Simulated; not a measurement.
# Mg2Sn: the cost of one run

Method: DFT PBEsol, scalar-relativistic, plane waves, PAW.

1 further run of the same task is left out (set aside as unsound or not needed).

### 1 The system as given

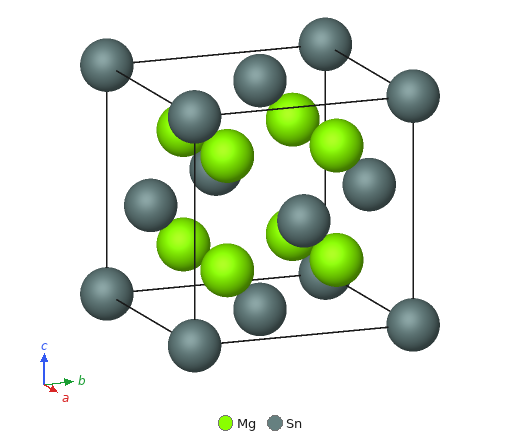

The starting structure, seen slightly off an axis (magnesium green, tin teal). Atoms on the faces are drawn again on the opposite ones. The cell drawn here is the conventional one.

As a file:

```cif
data_structure
_symmetry_space_group_name_H-M 'Fm-3m'
_symmetry_Int_Tables_number 225
_cell_length_a 6.7590
_cell_length_b 6.7590
_cell_length_c 6.7590
_cell_angle_alpha 90.000
_cell_angle_beta 90.000
_cell_angle_gamma 90.000
_cell_volume 308.78
loop_
_atom_site_label
_atom_site_type_symbol
_atom_site_symmetry_multiplicity
_atom_site_Wyckoff_symbol
_atom_site_fract_x
_atom_site_fract_y
_atom_site_fract_z
_atom_site_occupancy
Mg1 Mg 8 c 0.25000 0.75000 0.75000 1
Sn1 Sn 4 a 0.00000 0.00000 0.00000 1
```

The structure comes from the Crystallography Open Database.

### 2 A change within the space group

The change: strain xx, yy, zz, yz, xz, xy = -3.6, -3.6, -3.6, +0.0, +0.0, +0.0 %.

Input file input.yaml:

```yaml
crystal:
  lattice:
    - [0.0, 3.25932498, 3.25932498]
    - [3.25932498, 0.0, 3.25932498]
    - [3.25932498, 3.25932498, 0.0]
  atoms:
    - { symbol: Mg, position: [0.25, 0.25, 0.25] }
    - { symbol: Mg, position: [0.75, 0.75, 0.75] }
    - { symbol: Sn, position: [0.0, 0.0, 0.0] }
basis:
  ecutwfc: 420
kpoints:
  mp_grid: { grid: [12, 12, 12] }
hamiltonian:
  xc: pbesol
scf:
  occupations: { method: gaussian, width: 0.1 }
output:
  forces: true
  stress: true
  eigenvalues: true
  populations: true
```

Q: Estimate wall time and peak memory on 1 thread of an x86-64 CPU, shared host.

About 5 s, with a peak of 0.42 GiB.
